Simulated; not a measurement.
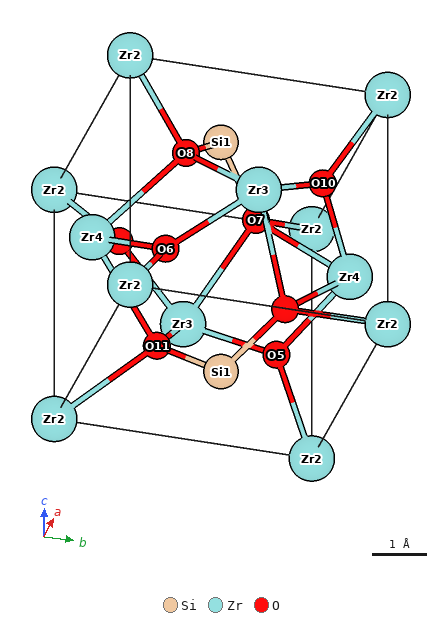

**Figure 1.** The input geometry (ball-and-stick view of the cell of the calculation, seen at an oblique angle; atoms are numbered from 1 in the order of the input). Near neighbours in the crystal (not all of them lie inside the picture): Si has 4 O at 1.69 Å; Zr has 8 O at 2.08 to 2.41 Å; O has 3 Zr at 2.08 Å; O has 1 Si at 1.69 Å and 3 Zr at 2.40 to 2.41 Å.

## Run report: Zr₃SiO₈, single-point calculation

Zr₃SiO₈ (12 atoms in the cell), computed with DFT, PBE, plane waves, PAW, no spin polarisation.

The structure derives from a Materials Project entry. Figures and captions count atoms from 1; the log counts them from 0 in places.

## Input
```yaml
crystal:
  lattice:
    - [3.5763738537, -3.5763738537, 0.0]
    - [3.5763738537, 3.5763738537, 0.0]
    - [0.0, 0.0, 5.0602536238]
  atoms:
    - { symbol: Si, position: [0.5, 0.5, 0.0] }
    - { symbol: Zr, position: [0.0, 0.0, 0.0] }
    - { symbol: Zr, position: [0.0, 0.5, 0.5] }
    - { symbol: Zr, position: [0.5, 0.0, 0.5] }
    - { symbol: O, position: [0.1951511236, 0.8048488764, 0.3049282018] }
    - { symbol: O, position: [0.8048488764, 0.1951511236, 0.3049282018] }
    - { symbol: O, position: [0.3074582671, 0.6925417329, 0.8076414022] }
    - { symbol: O, position: [0.6925417329, 0.3074582671, 0.8076414022] }
    - { symbol: O, position: [0.1951511236, 0.1951511236, 0.6950717982] }
    - { symbol: O, position: [0.8048488764, 0.8048488764, 0.6950717982] }
    - { symbol: O, position: [0.3074582671, 0.3074582671, 0.1923585978] }
    - { symbol: O, position: [0.6925417329, 0.6925417329, 0.1923585978] }
basis:
  ecutwfc: 420
kpoints:
  mp_grid: { grid: [6, 6, 4] }
hamiltonian:
  xc: pbe
scf:
  occupations: { method: gaussian, width: 0.025 }
  eigensolver: { kind: davidson }
output:
  forces: true
  eigenvalues: true
  stress: true
```

Run as:
```bash
dft run input.yaml --threads 2 --pin off --max-ram 5120MiB --backend cpu --events-out ev --progress --plain --runs-dir out
```

## Output
```
Engine: dft, x86_64-unknown-linux-gnu
Pseudopotentials: kind: paw
Pseudopotential: Si, paw, valence charge 4, recommended cutoff 420 eV (normal), Si.paw
Pseudopotential: Zr, paw, valence charge 12, recommended cutoff 420 eV (normal), Zr.paw
Pseudopotential: O, paw, valence charge 6, recommended cutoff 420 eV (normal), O.paw
Functional definition: PBE
  parameter kappa = 0.804
  parameter beta = 0.06672455060314922
  exchange = pbe_x(kappa = kappa, mu = beta*pi^2/3)
  correlation = pbe_c(beta = beta)
Crystal: 12 atoms, lattice volume = 129.446 Å³
Basis set: ecut = 420 eV, 2517 PW (Γ), exchange–correlation on 72×72×72 points (8 copies of the dense FFT grid, shifted against one another)
Bands: 56, of which v1, the nominal top of the filled ones, is band 44 counted from 1 (43 counted from 0)
Symmetry: 8 space group operations
Space group: P-42m (ITA 111), of the structure as read, at distance tolerance 5.1e-5 Å
k-points: 30 of 144 (time reversal used)
Non-local potential: Si, projectors of the file, l = 0: 2, l = 1: 2, l = 2: 2
Non-local potential: Zr, projectors of the file, l = 0: 3, l = 1: 2, l = 2: 2, l = 3: 2
Non-local potential: O, projectors of the file, l = 0: 2, l = 1: 2, l = 2: 1
PAW form: soft (Blöchl's): semilocal exchange-correlation on the pseudo side does not see the compensation charge
PAW one-centre angular grid: Si, 110 points (default); XC on 64 Gauss nodes
PAW one-centre angular grid: Zr, 590 points (default); XC on 64 Gauss nodes
PAW one-centre angular grid: O, 110 points (default); XC on 64 Gauss nodes
Initial density: superposition of atomic densities (neutral atoms: chi_scale 0, normalization atom), corrected by the library's trained network
Initial wavefunctions: pseudopotential atomic-orbital guess
Functional: x = pbe(κ = 0.804, μ = 0.2195149727645171), c = pbe(β = 0.06672455060314922)
SCF iter   1: F=—  HF=-17745.563705 eV  |F-HF|=—  |Δ(HF+E_count)|=         —  Δρ=3.07e-3  dr2=6.89e-3  ethr=1.77e-3  ⟨swp⟩=5.1  Hψ=7470  notcnv=0
preconditioner: auto → Resta (q_TF=auto, 2.558 Å⁻¹)  ε∞=4.3  [insulator: Δε(μ)=3.871 eV  Ē_g=16.281 eV  σ=0.025 eV  W_gap=1.00  n_scr=32 (ndim 8)  ℏωp=29.6 eV  f_vac=0.016  D(μ)=0.00/eV (n_scr^D=0)  ε∞_Penn≈4.3]
SCF iter   2: F=—  HF=-17745.565737 eV  |F-HF|=—  |Δ(HF+E_count)|=   2.03e-3  Δρ=1.72e-3  dr2=1.55e-3  ethr=7.83e-6  ⟨swp⟩=3.9  Hψ=4889  notcnv=0  defer=7
SCF iter   3: F=—  HF=-17745.566381 eV  |F-HF|=—  |Δ(HF+E_count)|=   6.44e-4  Δρ=6.78e-4  dr2=4.01e-4  ethr=1.77e-6  ⟨swp⟩=3.0  Hψ=2995  notcnv=0
automatic band count: iteration 3 solves 51 bands in place of 56: the levels show a gap, and the empty bands left out lie too high to hold charge; the band table lists the bands solved (type scf.n_extra_bands for more)
iter 4 solved again at ethr=3.05e-8 eV; its pass at ethr=4.55e-7 eV (dr2=2.69e-5 eV) is discarded
SCF iter   4: F=—  HF=-17745.566546 eV  |F-HF|=—  |Δ(HF+E_count)|=   1.65e-4  Δρ=1.36e-4  dr2=2.71e-5  ethr=3.05e-8  ⟨swp⟩=2.8  Hψ=6521  notcnv=0
SCF iter   5: F=—  HF=-17745.566144 eV  |F-HF|=—  |Δ(HF+E_count)|=   4.02e-4  Δρ=6.74e-5  dr2=4.95e-6  ethr=3.05e-8  ⟨swp⟩=4.0  Hψ=3809  notcnv=0
SCF iter   6: F=—  HF=-17745.566144 eV  |F-HF|=—  |Δ(HF+E_count)|=   3.82e-8  Δρ=3.45e-5  dr2=1.27e-6  ethr=5.62e-9  ⟨swp⟩=4.0  Hψ=3907  notcnv=0
SCF iter   7: F=—  HF=-17745.566144 eV  |F-HF|=—  |Δ(HF+E_count)|=   1.30e-7  Δρ=1.05e-5  dr2=1.35e-7  ethr=1.44e-9  ⟨swp⟩=3.0  Hψ=3626  notcnv=0
SCF iter   8: F=-17745.566144 eV  HF=-17745.566144 eV  |F-HF|=6.48e-10  |Δ(HF+E_count)|=   3.63e-8  Δρ=2.02e-6  dr2=3.60e-9  ethr=1.53e-10  ⟨swp⟩=4.0  Hψ=3775  notcnv=0
SCF 1 converged in 8 iterations: F = -17745.566144 eV  dr2 = 3.60e-9
  Residual-converged pass: ⟨swp⟩=3.0  Hψ=3378  notcnv=0  max |occ|·‖R‖ = 6.5e-6 eV (tolerance 6.7e-6 eV)  dr2=4.54e-9  dr2_onsite=4.39e-10  max |Δocc| = 0.0e0
  greatest PAW one-centre occupation: 0.995 electrons in one spin orbital (limit 2), on the Zr atom at site 3 (counted from 0), in its partial waves of l = 0
SCF converged after 8 iterations
Free energy (F): -17745.566144 eV
Harris-Foulkes:  -17745.566144 eV  (|F-HF|=6.48e-10)
Internal energy: -17745.566144 eV  (E = F + TS)
E sigma→0 (E₀):  -17745.566144 eV
Fermi energy:    12.368011 eV
--- Per-component energies (eV) ---
  E_band       = -234.443169
  E_kinetic    = 2460.227602
  E_local      = -4313.438703  (includes V_loc(G=0)·N_el)
  E_nonlocal   = 633.533218
  E_hartree    = 1447.662193
  E_xc         = -1139.343446
  E_vxc        = -1384.663794  (∫ρ·V_xc dr)
  E_paw        = -10636.829973  (= ΣΔE_a)
  E_vpaw       = -525.446669  (= ΣTr[D̂ρ^β])
  E_aug_tail   = 0.020136  (compensation charges beyond the density's cutoff)
  E_ewald      = -6197.397170
  E_smearing   = -0.000000  (= −TS)
  E_closure    = 0.000000  (closes the sum)
  Σ components = -17745.566144   (vs F -17745.566144, Δ=0.00e0)
--- Forces (eV/Å), atoms counted from 1 ---
  atom   1  Si    -0.00000000    -0.00000000     0.00000000
  atom   2  Zr    -0.00000000    -0.00000000     0.00000000
  atom   3  Zr    -0.00000000     0.00000000     0.00000000
  atom   4  Zr    -0.00000000     0.00000000     0.00000000
  atom   5  O     -0.00000000     0.00043743    -0.00090282
  atom   6  O      0.00000000    -0.00043743    -0.00090282
  atom   7  O      0.00000000    -0.00057154    -0.00096368
  atom   8  O      0.00000000     0.00057154    -0.00096368
  atom   9  O     -0.00043743     0.00000000     0.00090282
  atom  10  O      0.00043743     0.00000000     0.00090282
  atom  11  O      0.00057154    -0.00000000     0.00096368
  atom  12  O     -0.00057154    -0.00000000     0.00096368
  max |Σ_I F_I| component: 1.65e-17 eV/Å
--- Stress (GPa, compression-positive) ---
        0.056269       0.000000       0.000000
        0.000000       0.056269      -0.000000
        0.000000      -0.000000      -0.036166
  P = ⅓ Tr σ = 0.0255 GPa (0.255 kbar)
--- Band table (eV; the first three rows and the last of 30) ---
  k-point 0: bands = ["-37.3306", "-37.2798", "-37.2775", "-15.8021", "-15.8021", "-15.8021", "-15.3719", "-15.3719", "-15.3702", "-15.2222", "-15.2216", "-15.2216", "-8.2704", "-6.5661", "-6.5661", "-6.5656", "-6.1381", "-5.5083", "-5.5072", "-5.5072", "3.8718", "5.4662", "5.4663", "5.7086", "5.7086", "5.7087", "6.3279", "6.3307", "6.3307", "6.9456", "7.8776", "7.8785", "7.8785", "8.8958", "8.8992", "9.0457", "9.0469", "9.0469", "9.2586", "9.2586", "9.2615", "10.4049", "10.4057", "10.4057", "14.2927", "14.2977", "15.4953", "15.9407", "15.9430", "16.1794", "16.1804"]
  k-point 1: bands = ["-37.3238", "-37.2866", "-37.2774", "-15.7599", "-15.7599", "-15.7304", "-15.3967", "-15.3967", "-15.3720", "-15.3193", "-15.2436", "-15.2436", "-8.0750", "-6.7425", "-6.5823", "-6.5823", "-6.0152", "-5.6526", "-5.4824", "-5.4824", "3.7339", "5.3310", "5.6765", "5.6765", "5.7759", "5.8430", "6.6066", "6.6066", "6.7531", "7.4812", "7.6694", "7.7308", "7.7308", "8.4987", "8.5638", "8.6855", "8.6855", "8.8263", "9.3347", "9.4200", "9.4200", "10.0150", "10.4219", "10.4219", "14.3776", "14.4083", "15.3096", "15.7685", "15.9203", "16.2868", "16.4438"]
  k-point 2: bands = ["-37.3121", "-37.2982", "-37.2774", "-15.7048", "-15.7048", "-15.5725", "-15.5022", "-15.4393", "-15.4393", "-15.3738", "-15.2609", "-15.2609", "-7.8079", "-6.9663", "-6.5979", "-6.5979", "-5.8701", "-5.8417", "-5.4582", "-5.4582", "3.6144", "4.9860", "5.6690", "5.6690", "6.5103", "6.6526", "6.9167", "6.9167", "7.0760", "7.0980", "7.6316", "7.6485", "7.6485", "7.6758", "8.2819", "8.2819", "8.7857", "8.9774", "9.0894", "9.3864", "9.4913", "9.4913", "10.4431", "10.4431", "14.4771", "14.5501", "15.1044", "15.8781", "15.9067", "16.2474", "16.6958"]
  k-point 29: bands = ["-37.2981", "-37.2946", "-37.2946", "-16.0086", "-15.6658", "-15.6658", "-15.6653", "-15.2644", "-15.2644", "-15.2631", "-15.2101", "-15.2079", "-7.8955", "-6.6817", "-6.6816", "-6.6816", "-5.9184", "-5.9184", "-5.9179", "-5.0684", "4.2283", "5.9509", "5.9510", "5.9510", "6.5250", "6.5250", "6.5257", "6.7786", "6.7798", "6.7798", "7.1272", "7.1315", "7.6798", "8.4198", "8.4207", "8.4207", "8.9986", "8.9989", "9.2621", "9.2621", "9.2632", "9.9523", "9.9523", "9.9545", "14.6811", "14.6831", "14.6831", "15.5343", "15.5378", "15.5378", "16.5014"]
```

## Key numbers

- outcome: converged
- space group (tolerance 0.01 Å): P-43m (215)
- electrons treated: 88
- free energy: −17745.5661 eV
- Fermi energy: 12.368 eV
- gap on the k-point mesh: 3.85 eV
- pressure: 0.03 GPa
- largest force (length of the vector): 0.001 eV/Å
- hardware: 2 threads of Intel Xeon @ 2.90GHz (Ice Lake), 192 GiB of memory available, shared host
- wall time: 16 s (CPU time 31 s)
- peak memory: 0.5 GiB

## Notes

Settings chosen away from the usual ones: scf.eigensolver.kind set to davidson; scf.occupations.width set to 0.025 (from 0.02).
